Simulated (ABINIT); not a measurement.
Two runs on SiO2 (P4_32_12).

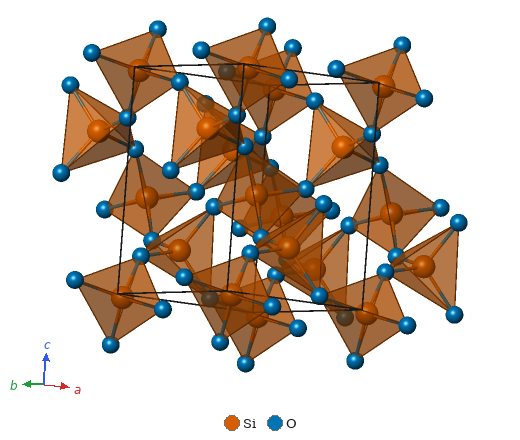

The structure (silicon orange, oxygen blue). 2×2×1 cells are drawn. Some periodic images of atoms are drawn too.

Symmetry: P4_32_12, No. 96, tetragonal system. Conventional cell: a = 4.933 Å, b = 4.933 Å, c = 6.465 Å, α = 90.00°, β = 90.00°, γ = 90.00°. Si has 4 O at 1.62 Å nearest. Nearest to O lie 2 Si at 1.62 Å. Farther neighbours and most contacts between anions are not listed.

```
Si O
1.0
     4.93290    0.00000    0.00000
     0.00000    4.93290    0.00000
     0.00000    0.00000    6.46450
Si O
4 8
Cartesian
  4.0337 4.0337 3.2323
  3.3657 1.5672 1.6161
  0.8992 0.8992 0.0000
  1.5672 3.3657 4.8484
  1.3237 1.7984 5.1841
  0.6681 3.7901 3.5680
  3.6092 3.1345 1.9518
  4.2648 1.1428 0.3357
  3.7901 0.6681 2.8965
  3.1345 3.6092 4.5127
  1.1428 4.2648 6.1288
  1.7984 1.3237 1.2804
```

The cell and positions come from the Crystallography Open Database and are kept as given unless a step says otherwise.

The first (ABINIT, G0W0 on LDA, norm-conserving files, 2×2×2 mesh, 247 bands, screening to 106.1 eV, Godby-Needs plasmon pole) moved the gap on the mesh from 5.52 eV to 8.43 eV.

What gap does the second give (ABINIT, evGW on LDA, norm-conserving files, 2×2×2 mesh, 247 bands, screening to 106.1 eV, Godby-Needs plasmon pole, carried to self-consistency)?

9.51 eV, that is +1.07 eV from the first. Updating W too weakens the screening and widens the gap further.

The 2×2×2 mesh is coarse for this cell, which bears on the long-range parts of exchange and screening.

In the updated screening the q = 0 part is built from Kohn-Sham bands under a rigid shift, the other q from the quasiparticle levels.

Measured cost of this study's runs, whether or not they are used above (ABINIT, LDA, SiO2, 12 atoms, cutoff 36 Ha), all on 4 MPI ranks of Arm Neoverse V2, shared host:

| run | k-mesh | bands | screening cutoff | frequencies | runs | wall time |
| --- | --- | --- | --- | --- | --- | --- |
| SCF | 4×4×4 | – | – | – | 1 | 87 s |
| states at fixed density | 2×2×2 | 271 | – | – | 1 | 4.2 min |
| screening | 2×2×2 | 247 | 3.9 Ha | plasmon pole | 1 | 3.4 min |
| G0W0 self-energy | 2×2×2 | 247 | 3.9 Ha | plasmon pole | 1 | 77 s |
| screening, one cycle | 2×2×2 | 247 | 3.9 Ha | plasmon pole | 6 | 57 s to 2.4 min each |
| evGW self-energy, one cycle | 2×2×2 | 247 | 3.9 Ha | plasmon pole | 3 | 9.3 to 9.5 min each |

Each time is that of one step. Some steps read the files of earlier runs, which need not all be listed here.

[Paths, hosts, dates, memory and timing lines, banners, echoed tables and standing remarks are left out of the program output.]

[Logs are printed without paths, hosts, clocks, repeated set-up lines and the standing remarks that a program may print on its own settings, such as how far it seeks lower states.]

[Runs of the session that timed out or met a known fault of the program may be left out.]

[Hosts, paths, dates, database ids (printed as entryN), source tags and the programs' standing remarks are cut or masked in the printed files.]

[G0W0 gaps are taken among the corrected bands and points alone; a level outside them can change the order at an edge.]

[Where the unnamed code stands beside ABINIT at settings called matched, ABINIT's density can come from a denser mesh and the files from another edition; pairs whose starting gaps differed by over 0.03 eV were left out, so agreement reads better than it is.]
